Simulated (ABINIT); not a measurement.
# CsCaH3 (Pm-3m): G0W0 with ABINIT, start to end, part 2 of 3

Wanted: ground state, empty states, screening and self-energy for CsCaH3 (Pm-3m).

ABINIT 10.8.3; LDA and many-body steps on it, plane waves. Known limits of the many-body steps: not at the basis limit; no spin-orbit coupling; coarse k mesh.

So far. Step 2 (Ground state): The gap is direct, at (0.500, 0.500, 0.000).

## (3) Bands along the symmetry lines

Level of this step: DFT, LDA, plane waves, norm-conserving pseudopotentials (ABINIT).

Levels along a band path, at the cheap level, show where the edges lie and whether the meshes to come will hold them.

run.abi

```
acell 3*1.0 Angstrom
rprim 
  4.621186000000 0.000000000000 0.000000000000
  0.000000000000 4.621186000000 0.000000000000
  0.000000000000 0.000000000000 4.621186000000
ntypat 3
znucl 55 20 1
natom 5
typat 1 2 3 3 3
xred 
  0.000000000000 0.000000000000 0.000000000000
  0.500000000000 0.500000000000 0.500000000000
  0.500000000000 0.000000000000 0.500000000000
  0.000000000000 0.500000000000 0.500000000000
  0.500000000000 0.500000000000 0.000000000000
pp_dirpath "pseudos"
pseudos "Cs.upf, Ca.upf, H.upf"
ecut 31
iscf -2
irdden 1
kptopt 0
nkpt 50
kpt 
  0.00000000 0.00000000 0.00000000
  0.00000000 0.06250000 0.00000000
  0.00000000 0.12500000 0.00000000
  0.00000000 0.18750000 0.00000000
  0.00000000 0.25000000 0.00000000
  0.00000000 0.31250000 0.00000000
  0.00000000 0.37500000 0.00000000
  0.00000000 0.43750000 0.00000000
  0.00000000 0.50000000 0.00000000
  0.06250000 0.50000000 0.00000000
  0.12500000 0.50000000 0.00000000
  0.18750000 0.50000000 0.00000000
  0.25000000 0.50000000 0.00000000
  0.31250000 0.50000000 0.00000000
  0.37500000 0.50000000 0.00000000
  0.43750000 0.50000000 0.00000000
  0.50000000 0.50000000 0.00000000
  0.43750000 0.43750000 0.00000000
  0.37500000 0.37500000 0.00000000
  0.31250000 0.31250000 0.00000000
  0.25000000 0.25000000 0.00000000
  0.18750000 0.18750000 0.00000000
  0.12500000 0.12500000 0.00000000
  0.06250000 0.06250000 0.00000000
  0.00000000 0.00000000 0.00000000
  0.06250000 0.06250000 0.06250000
  0.12500000 0.12500000 0.12500000
  0.18750000 0.18750000 0.18750000
  0.25000000 0.25000000 0.25000000
  0.31250000 0.31250000 0.31250000
  0.37500000 0.37500000 0.37500000
  0.43750000 0.43750000 0.43750000
  0.50000000 0.50000000 0.50000000
  0.43750000 0.50000000 0.43750000
  0.37500000 0.50000000 0.37500000
  0.31250000 0.50000000 0.31250000
  0.25000000 0.50000000 0.25000000
  0.18750000 0.50000000 0.18750000
  0.12500000 0.50000000 0.12500000
  0.06250000 0.50000000 0.06250000
  0.00000000 0.50000000 0.00000000
  0.50000000 0.50000000 0.50000000
  0.50000000 0.50000000 0.43750000
  0.50000000 0.50000000 0.37500000
  0.50000000 0.50000000 0.31250000
  0.50000000 0.50000000 0.25000000
  0.50000000 0.50000000 0.18750000
  0.50000000 0.50000000 0.12500000
  0.50000000 0.50000000 0.06250000
  0.50000000 0.50000000 0.00000000
istwfk *1
nband 18
nbdbuf 2
tolwfr 1e-08
nstep 40
prtwf 0
prtvol 0
indata_prefix "in"
outdata_prefix "out"
tmpdata_prefix "tmp"
```

The run is started by

```bash
$ OMP_NUM_THREADS=1 mpirun -n 4 abinit run.abi > log
```

Numbers of over 12 decimals in the logs are rounded to 6 here.

What it wrote:

```text
.Version 10.8.3 of ABINIT. v10.8.2 released Aug 2026.

 Symmetries : space group Pm -3 m (#221); Bravais cP (primitive cubic)
[... echo of the input left out ...]
== DATASET  1 ==================================================================
-   mpi_nproc: 4, omp_nthreads: 1 (-1 if OMP is not activated)

--- !DatasetInfo
iteration_state: {dtset: 1, }
dimensions: {natom: 5, nkpt: 50, mband: 18, nsppol: 1, nspinor: 1, nspden: 1, mpw: 5528, }
cutoff_energies: {ecut:  31.0, pawecutdg:  -1.0, }
electrons: {nelect:   2.20000000E+01, charge:   0.00000000E+00, occopt:   1.00000000E+00, tsmear:   1.00000000E-02, }

 Real(R)+Recip(G) space primitive vectors, cartesian coordinates (Bohr,Bohr^-1):
 R(1)=  8.7327759  0.0000000  0.0000000  G(1)=  0.1145111  0.0000000  0.0000000
 R(2)=  0.0000000  8.7327759  0.0000000  G(2)=  0.0000000  0.1145111  0.0000000
 R(3)=  0.0000000  0.0000000  8.7327759  G(3)=  0.0000000  0.0000000  0.1145111
 Unit cell volume ucvol=  6.6597350E+02 bohr^3
 Angles (23,13,12)=  9.00000000E+01  9.00000000E+01  9.00000000E+01 degrees

 getcut: wavevector=  0.0000  0.0000  0.0000  ngfft=  45  45  45
         ecut(hartree)=     31.000   => boxcut(ratio)=   2.01027

--- Pseudopotential description ------------------------------------------------
- Cs Generated using ONCVPSP code by D. R. Hamann
- 55.00000   9.00000  201201                  znucl, zion, pspdat
12 -1012 3 -1 2328                            pspcod,pspxc,lmax,lloc,mmax
     nproj     2     2     2     2
  pspatm : epsatm=   21.68725381
         --- l  ekb(1:nproj) -->
             0    6.247599    0.778427
             1    6.343167    0.797067
             2    3.778962    0.917083
[...]
pspatm: atomic psp has been read  and splines computed

- Ca Generated using ONCVPSP code by D. R. Hamann
- 20.00000  10.00000  180309                  znucl, zion, pspdat
12 -1012 2 -1 1724                            pspcod,pspxc,lmax,lloc,mmax
     nproj     2     2     2     0
  pspatm : epsatm=   12.51424511
         --- l  ekb(1:nproj) -->
[...]
pspatm: atomic psp has been read  and splines computed

- H Generated using ONCVPSP code by D. R. Hamann
-  1.00000   1.00000  180309                  znucl, zion, pspdat
12 -1012 1 -1 1180                            pspcod,pspxc,lmax,lloc,mmax
     nproj     2     1     0     0
  pspatm : epsatm=    0.35439867
         --- l  ekb(1:nproj) -->
[...]
1   -0.275071
 pspatm: atomic psp has been read  and splines computed

--------------------------------------------------------------------------------

================================================================================
 prteigrs : about to open file out_EIG
 Non-SCF case, kpt    1 (  0.00000  0.00000  0.00000), residuals and eigenvalues=
  7.21E-09  4.20E-09  3.96E-09  5.82E-09  5.35E-09  5.10E-09  5.54E-09  9.06E-09
[...]
Non-SCF case, kpt   49 (  0.50000  0.50000  0.06250), residuals and eigenvalues=
[...]
Non-SCF case, kpt   50 (  0.50000  0.50000  0.00000), residuals and eigenvalues=
[...]
-2.1507E-01 -1.9791E-01 -3.6100E-03  5.1210E-02  5.1210E-02  1.5447E-01
  2.0678E-01  2.0678E-01  2.3605E-01  2.6472E-01  3.2050E-01  3.6196E-01

--- !ResultsGS
iteration_state: {dtset: 1, }
comment   : Summary of ground state results
lattice_vectors:
- [  8.7327759,   0.0000000,   0.0000000, ]
- [  0.0000000,   8.7327759,   0.0000000, ]
- [  0.0000000,   0.0000000,   8.7327759, ]
lattice_lengths: [   8.73278,    8.73278,    8.73278, ]
lattice_angles: [ 90.000,  90.000,  90.000, ] # degrees, (23, 13, 12)
lattice_volume:   6.6597350E+02
convergence: {deltae:  0.000E+00, res2:  0.000E+00, residm:  9.991E-09, diffor:  0.000E+00, }
etotal    :  -6.39152226E+01
entropy   :   0.00000000E+00
fermie    :   5.12095198E-02
cartesian_stress_tensor: null
pressure_GPa: null
xred      :
- [  0.0000E+00,   0.0000E+00,   0.0000E+00, Cs]
- [  5.0000E-01,   5.0000E-01,   5.0000E-01, Ca]
- [  5.0000E-01,   0.0000E+00,   5.0000E-01,  H]
- [  0.0000E+00,   5.0000E-01,   5.0000E-01,  H]
- [  5.0000E-01,   5.0000E-01,   0.0000E+00,  H]
cartesian_forces: null
force_length_stats: {min: null, max: null, mean: null, }

 Integrated electronic density in atomic spheres:
 ------------------------------------------------
 Atom  Sphere_radius  Integrated_density
[...]
================================================================================

 ----iterations are completed or convergence reached----

 Mean square residual over all n,k,spin=   69.116E-10; max=  99.907E-10
 reduced coordinates (array xred) for    5 atoms
[...]
0.000000000000      0.500000000000      0.500000000000
       0.500000000000      0.500000000000      0.000000000000

 cartesian coordinates (angstrom) at end:
    1      0.000000     0.000000     0.000000
    2      2.310593     2.310593     2.310593
    3      2.310593     0.000000     2.310593
    4      0.000000     2.310593     2.310593
    5      2.310593     2.310593     0.000000
 length scales=  1.889726125908  1.889726125908  1.889726125908 bohr
              =  1.000000000000  1.000000000000  1.000000000000 angstroms
 prteigrs : about to open file out_EIG
 Eigenvalues (hartree) for nkpt=  50  k points:
 kpt#   1, nband= 18, wtk=  1.00000, kpt=  0.0000  0.0000  0.0000 (reduced coord)
[...]
kpt#   2, nband= 18, wtk=  1.00000, kpt=  0.0000  0.0625  0.0000 (reduced coord)
[...]
kpt#   3, nband= 18, wtk=  1.00000, kpt=  0.0000  0.1250  0.0000 (reduced coord)
[...]
kpt#  49, nband= 18, wtk=  1.00000, kpt=  0.5000  0.5000  0.0625 (reduced coord)
[...]
0.32145    0.36234
 kpt#  50, nband= 18, wtk=  1.00000, kpt=  0.5000  0.5000  0.0000 (reduced coord)
  -1.36914   -0.68978   -0.68087   -0.68087   -0.67988   -0.21507   -0.21507   -0.19791
  -0.00361    0.05121    0.05121    0.15447    0.20678    0.20678    0.23605    0.26472
   0.32050    0.36196

== END DATASET(S) ==============================================================
================================================================================

 -outvars: echo values of variables after computation  --------
            nband          18
             nkpt          50
          spgroup         221
 [... the other variables as echoed above ...]

 Calculation completed.
```

The job ended after 33 s (4 MPI ranks of Arm Neoverse V2, shared host; peak memory 0.34 GiB; 2.2 min of CPU time).

This step gave:

* gap: 2.810 eV
* k of the valence top: 0.5, 0.5, 0
* k of the conduction bottom: 0.5, 0.5, 0
* least direct gap: 2.810 eV

The gap is 2.810 eV, as in the run before at this level.

Electronic bands along the path, in eV, zero at the top of the highest filled band:

```csv
point,band 8,band 9,band 10,band 11,band 12,band 13,band 14,band 15
Γ,-6.86,-2.81,-0.67,-0.67,5.36,5.36,5.36,6.32
X,-6.83,-1.24,-0.88,-0.40,4.71,5.14,5.14,5.40
M,-6.78,-1.49,0.00,0.00,2.81,4.23,4.23,5.03
Γ,-6.86,-2.81,-0.67,-0.67,5.36,5.36,5.36,6.32
R,-7.16,-0.60,-0.60,-0.60,4.46,4.46,4.46,4.77
X,-6.83,-1.24,-0.88,-0.40,4.71,5.14,5.14,5.40
jump to R,-7.16,-0.60,-0.60,-0.60,4.46,4.46,4.46,4.77
M,-6.78,-1.49,0.00,0.00,2.81,4.23,4.23,5.03
```

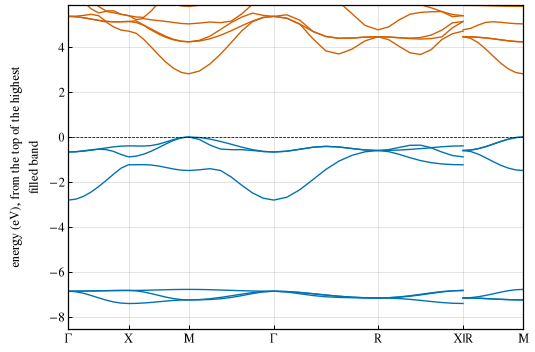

Electronic bands along the path; lines of filled and empty bands in two colours.

## (4) Empty states on the mesh, 2×2×2 mesh, 55 bands

The sums over transitions need many empty states on a uniform mesh; this step solves for them.

run.abi

```
acell 3*1.0 Angstrom
rprim 
  4.621186000000 0.000000000000 0.000000000000
  0.000000000000 4.621186000000 0.000000000000
  0.000000000000 0.000000000000 4.621186000000
ntypat 3
znucl 55 20 1
natom 5
typat 1 2 3 3 3
xred 
  0.000000000000 0.000000000000 0.000000000000
  0.500000000000 0.500000000000 0.500000000000
  0.500000000000 0.000000000000 0.500000000000
  0.000000000000 0.500000000000 0.500000000000
  0.500000000000 0.500000000000 0.000000000000
pp_dirpath "pseudos"
pseudos "Cs.upf, Ca.upf, H.upf"
ecut 31
ngkpt 2 2 2
nshiftk 1
shiftk 0 0 0
kptopt 1
chksymbreak 0
iscf -2
irdden 1
istwfk *1
nband 55
nbdbuf 4
tolwfr 1e-09
nstep 60
prtvol 0
indata_prefix "in"
outdata_prefix "out"
tmpdata_prefix "tmp"
```

What it wrote:

```text
.Version 10.8.3 of ABINIT. v10.8.2 released Aug 2026.

 Symmetries : space group Pm -3 m (#221); Bravais cP (primitive cubic)
[... echo of the input left out ...]
== DATASET  1 ==================================================================
-   mpi_nproc: 4, omp_nthreads: 1 (-1 if OMP is not activated)

--- !DatasetInfo
iteration_state: {dtset: 1, }
dimensions: {natom: 5, nkpt: 4, mband: 55, nsppol: 1, nspinor: 1, nspden: 1, mpw: 5520, }
cutoff_energies: {ecut:  31.0, pawecutdg:  -1.0, }
electrons: {nelect:   2.20000000E+01, charge:   0.00000000E+00, occopt:   1.00000000E+00, tsmear:   1.00000000E-02, }

 Real(R)+Recip(G) space primitive vectors, cartesian coordinates (Bohr,Bohr^-1):
 R(1)=  8.7327759  0.0000000  0.0000000  G(1)=  0.1145111  0.0000000  0.0000000
 R(2)=  0.0000000  8.7327759  0.0000000  G(2)=  0.0000000  0.1145111  0.0000000
 R(3)=  0.0000000  0.0000000  8.7327759  G(3)=  0.0000000  0.0000000  0.1145111
 Unit cell volume ucvol=  6.6597350E+02 bohr^3
 Angles (23,13,12)=  9.00000000E+01  9.00000000E+01  9.00000000E+01 degrees

 getcut: wavevector=  0.0000  0.0000  0.0000  ngfft=  45  45  45
         ecut(hartree)=     31.000   => boxcut(ratio)=   2.01027

--- Pseudopotential description ------------------------------------------------
- Cs Generated using ONCVPSP code by D. R. Hamann
- 55.00000   9.00000  201201                  znucl, zion, pspdat
12 -1012 3 -1 2328                            pspcod,pspxc,lmax,lloc,mmax
     nproj     2     2     2     2
  pspatm : epsatm=   21.68725381
         --- l  ekb(1:nproj) -->
             0    6.247599    0.778427
             1    6.343167    0.797067
             2    3.778962    0.917083
[...]
pspatm: atomic psp has been read  and splines computed

- Ca Generated using ONCVPSP code by D. R. Hamann
- 20.00000  10.00000  180309                  znucl, zion, pspdat
12 -1012 2 -1 1724                            pspcod,pspxc,lmax,lloc,mmax
     nproj     2     2     2     0
  pspatm : epsatm=   12.51424511
         --- l  ekb(1:nproj) -->
[...]
pspatm: atomic psp has been read  and splines computed

- H Generated using ONCVPSP code by D. R. Hamann
-  1.00000   1.00000  180309                  znucl, zion, pspdat
12 -1012 1 -1 1180                            pspcod,pspxc,lmax,lloc,mmax
     nproj     2     1     0     0
  pspatm : epsatm=    0.35439867
         --- l  ekb(1:nproj) -->
[...]
1   -0.275071
 pspatm: atomic psp has been read  and splines computed

--------------------------------------------------------------------------------

================================================================================
 prteigrs : about to open file out_EIG
 Non-SCF case, kpt    1 (  0.00000  0.00000  0.00000), residuals and eigenvalues=
  2.88E-10  6.74E-10  1.68E-10  5.33E-10  6.46E-10  2.18E-10  4.33E-10  8.30E-10
  3.09E-10  1.84E-10  2.59E-10  1.14E-10  2.78E-10  4.20E-10  4.49E-10  8.98E-10
  1.19E-10  3.29E-10  5.40E-10  2.02E-10  4.49E-10  8.63E-10  2.04E-10  4.10E-10
[...]
9.40E-10  6.03E-10  9.58E-10  4.11E-11  9.44E-10  1.02E-09  9.40E-10
 -1.3692E+00 -6.9136E-01 -6.7998E-01 -6.7998E-01 -6.7998E-01 -2.0090E-01
 -2.0090E-01 -2.0090E-01 -5.1918E-02  2.6672E-02  2.6672E-02  2.4832E-01
  2.4832E-01  2.4832E-01  2.8335E-01  2.8335E-01  3.1159E-01  3.1159E-01
[...]
7.6636E-01  7.6636E-01  8.2279E-01  9.3671E-01  9.3671E-01  9.3671E-01
  9.9365E-01  1.0262E+00  1.0262E+00  1.0298E+00  1.0298E+00  1.0298E+00
  1.0615E+00
 prteigrs : prtvol=0 or 1, do not print more k-points.

--- !ResultsGS
iteration_state: {dtset: 1, }
comment   : Summary of ground state results
lattice_vectors:
- [  8.7327759,   0.0000000,   0.0000000, ]
- [  0.0000000,   8.7327759,   0.0000000, ]
- [  0.0000000,   0.0000000,   8.7327759, ]
lattice_lengths: [   8.73278,    8.73278,    8.73278, ]
lattice_angles: [ 90.000,  90.000,  90.000, ] # degrees, (23, 13, 12)
lattice_volume:   6.6597350E+02
convergence: {deltae:  0.000E+00, res2:  0.000E+00, residm:  9.988E-10, diffor:  0.000E+00, }
etotal    :  -6.39152226E+01
entropy   :   0.00000000E+00
fermie    :   5.12095198E-02
cartesian_stress_tensor: null
pressure_GPa: null
xred      :
- [  0.0000E+00,   0.0000E+00,   0.0000E+00, Cs]
- [  5.0000E-01,   5.0000E-01,   5.0000E-01, Ca]
- [  5.0000E-01,   0.0000E+00,   5.0000E-01,  H]
- [  0.0000E+00,   5.0000E-01,   5.0000E-01,  H]
- [  5.0000E-01,   5.0000E-01,   0.0000E+00,  H]
cartesian_forces: null
force_length_stats: {min: null, max: null, mean: null, }

 Integrated electronic density in atomic spheres:
 ------------------------------------------------
 Atom  Sphere_radius  Integrated_density
[...]
================================================================================

 ----iterations are completed or convergence reached----

 Mean square residual over all n,k,spin=   49.346E-11; max=  99.876E-11
 reduced coordinates (array xred) for    5 atoms
[...]
0.000000000000      0.500000000000      0.500000000000
       0.500000000000      0.500000000000      0.000000000000

 cartesian coordinates (angstrom) at end:
    1      0.000000     0.000000     0.000000
    2      2.310593     2.310593     2.310593
    3      2.310593     0.000000     2.310593
    4      0.000000     2.310593     2.310593
    5      2.310593     2.310593     0.000000
 length scales=  1.889726125908  1.889726125908  1.889726125908 bohr
              =  1.000000000000  1.000000000000  1.000000000000 angstroms
 prteigrs : about to open file out_EIG
 Eigenvalues (hartree) for nkpt=   4  k points:
 kpt#   1, nband= 55, wtk=  0.12500, kpt=  0.0000  0.0000  0.0000 (reduced coord)
[...]
0.62690    0.64144    0.64144    0.64144    0.69498    0.69498    0.69498    0.76211
   0.76211    0.76211    0.76636    0.76636    0.82279    0.93671    0.93671    0.93671
   0.99365    1.02618    1.02618    1.02977    1.02977    1.02977    1.06155
 prteigrs : prtvol=0 or 1, do not print more k-points.

== END DATASET(S) ==============================================================
================================================================================

 -outvars: echo values of variables after computation  --------
            nband          55
             nkpt           4
          spgroup         221
 [... the other variables as echoed above ...]

 Calculation completed.
```

The job ended after 11 s (4 MPI ranks; peak memory 0.3 GiB; 44 s of CPU time).

This step gave:

* gap: 2.810 eV
* k of the valence top: 0.5, 0.5, 0
* k of the conduction bottom: 0.5, 0.5, 0
* least direct gap: 2.810 eV
* k points computed: 4
* lowest point of the top converged band, above the valence top: 23.41 eV

On this mesh the gap is 2.810 eV.

## (5) Screening, 2×2×2 mesh, 51 bands, screening to 87.1 eV

The RPA dielectric matrix is built and inverted for each q.

This step: RPA screening on LDA, plane waves, norm-conserving pseudopotentials.

run.abi, as its differences from that of step 4:

```diff
@@ -23,10 +23,11 @@
 chksymbreak 0
-iscf -2
-irdden 1
 istwfk *1
-nband 55
-nbdbuf 4
-tolwfr 1e-09
-nstep 60
-prtvol 0
+occopt 1
+irdwfk 1
+optdriver 3
+nband 51
+ecuteps 3.2
+inclvkb 2
+awtr 1
+symchi 1
 indata_prefix "in"
```

What it wrote:

```text
.Version 10.8.3 of ABINIT. v10.8.2 released Aug 2026.

 Symmetries : space group Pm -3 m (#221); Bravais cP (primitive cubic)
[... echo of the input left out ...]
== DATASET  1 ==================================================================
-   mpi_nproc: 4, omp_nthreads: 1 (-1 if OMP is not activated)

--- !DatasetInfo
iteration_state: {dtset: 1, }
dimensions: {natom: 5, nkpt: 4, mband: 51, nsppol: 1, nspinor: 1, nspden: 1, mpw: 5520, }
cutoff_energies: {ecut:  31.0, pawecutdg:  -1.0, }
electrons: {nelect:   2.20000000E+01, charge:   0.00000000E+00, occopt:   1.00000000E+00, tsmear:   1.00000000E-02, }

 SCREENING: Calculation of the susceptibility and dielectric matrices

 Based on a program developped by R.W. Godby, V. Olevano, G. Onida, and L. Reining.
 Incorporated in ABINIT by V. Olevano, G.-M. Rignanese, and M. Torrent.
.Using double precision arithmetic ; gwpc =  8

[... cell and pseudopotentials left out ...]
--------------------------------------------------------------------------------

 ==== K-mesh for the wavefunctions ====
 Number of points in the irreducible wedge :     4
[... list of points left out ...]
 Together with 48 symmetry operations and time-reversal symmetry
 yields     8 points in the full Brillouin Zone.

 ==== Q-mesh for the screening function ====
 Number of points in the irreducible wedge :     4
[... list of points left out ...]
 Together with 48 symmetry operations and time-reversal symmetry
 yields     8 points in the full Brillouin Zone.

 setmesh: FFT mesh size selected  =    30x   30x   30
          total number of points  =        27000

 vcoul_init : cutoff-mode = AUXILIARY_FUNCTION
 q-points for optical limit:   1
     1)      0.000010    0.000020    0.000030

- screening: taking advantage of time-reversal symmetry
- Maximum band index for partially occupied states nbvw = 11
- Remaining bands to be divided among processors   nbcw = 40
- Number of bands treated by each node ~10

 Number of electrons calculated from density =   22.0000; Expected =   22.0000
 average of density, n =  0.033034
 r_s =    1.9334
 omega_plasma =   17.5323 [eV]

 calculating chi0 at frequencies [eV] :
  1    0.000000E+00    0.000000E+00
  2    0.000000E+00    1.753228E+01

--------------------------------------------------------------------------------
  q-point number  1        q = ( 0.000000, 0.000000, 0.000000) [r.l.u.]
--------------------------------------------------------------------------------
[... chi0 elements left out ...]
 For q-point:  0.000010 0.000020 0.000030
  dielectric constant =   4.3263
  dielectric constant without local fields =   4.8859

  Average fulfillment of the sum rule on Im[epsilon] for q-point    1 :     54.25  [%]
[... wings left out ...]
  q-point number  2        q = ( 0.500000, 0.000000, 0.000000) [r.l.u.]
--------------------------------------------------------------------------------
[... chi0 elements left out ...]
  Average fulfillment of the sum rule on Im[epsilon] for q-point    2 :     67.19  [%]

 [... 2 further q-points ...]
```

It took 5 s on 4 MPI ranks; peak memory 0.63 GiB.

Numbers from this step:

```
ε∞ with local fields, on this mesh, along the program's q direction : 4.326
the same without local fields                                       : 4.886
plasma frequency                                                    : 17.53 eV
plane waves in the screening matrix                                 : 179
```

Local fields lower ε∞ by 11 %. On a Γ-centred mesh this coarse the value itself is usually too large, while a short band sum pulls it down.

(Part 2 of 3 ends here.)

[Paths, hosts, dates, memory and timing lines, banners, echoed tables and standing remarks are left out of the program output.]

[Logs are printed without paths, hosts, clocks, repeated set-up lines and the standing remarks that a program may print on its own settings, such as how far it seeks lower states.]

[Runs of the session that timed out or met a known fault of the program may be left out.]

[Hosts, paths, dates, database ids (printed as entryN), source tags and the programs' standing remarks are cut or masked in the printed files.]

[G0W0 gaps are taken among the corrected bands and points alone; a level outside them can change the order at an edge.]

[Where the unnamed code stands beside ABINIT at settings called matched, ABINIT's density can come from a denser mesh and the files from another edition; pairs whose starting gaps differed by over 0.03 eV were left out, so agreement reads better than it is.]
